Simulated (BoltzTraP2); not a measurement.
# SiC: Seebeck coefficient across the gap

Moissanite 3C (SiC), cubic, space group F4̄3m (No. 216), with a = 4.358 Å. Bands from the unnamed code with PBEsol, interpolated and summed by BoltzTraP2 with a constant relaxation time.

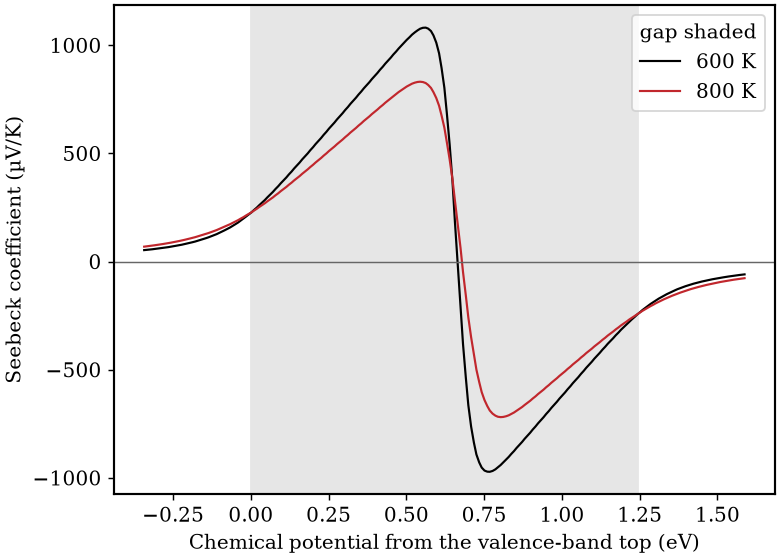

At 600 K S reaches 1082 µV/K on the hole side of the gap and −972 µV/K on the electron side. It passes through zero at 0.66 eV, where the parts of holes and electrons cancel, close to the middle of the gap. The rule of Goldsmid and Sharp, E_g ≈ 2e|S|T at the largest |S|, gives 1.30 eV; the gap of these bands is 1.24 eV. PBEsol tends to make gaps too small, and the peaks with them.

Values given without a source come from calculations.

Wall times in the study that this comes from, which may hold more runs than are used here (PBEsol, SiC, 2 atoms), all on 4 threads of Arm Neoverse V1, shared host:

| program | run | k-mesh | cutoff | dense mesh | wall time |
| --- | --- | --- | --- | --- | --- |
| unnamed code | SCF | 10×10×10 | 420 eV | – | 0.58 s |
| unnamed code | SCF, dense-mesh levels and bands, from a saved state | 10×10×10 | 420 eV | 24×24×24 | 2.5 s |
| BoltzTraP2 | BoltzTraP2 interpolation and integration | – | – | 24×24×24 | 13 s |
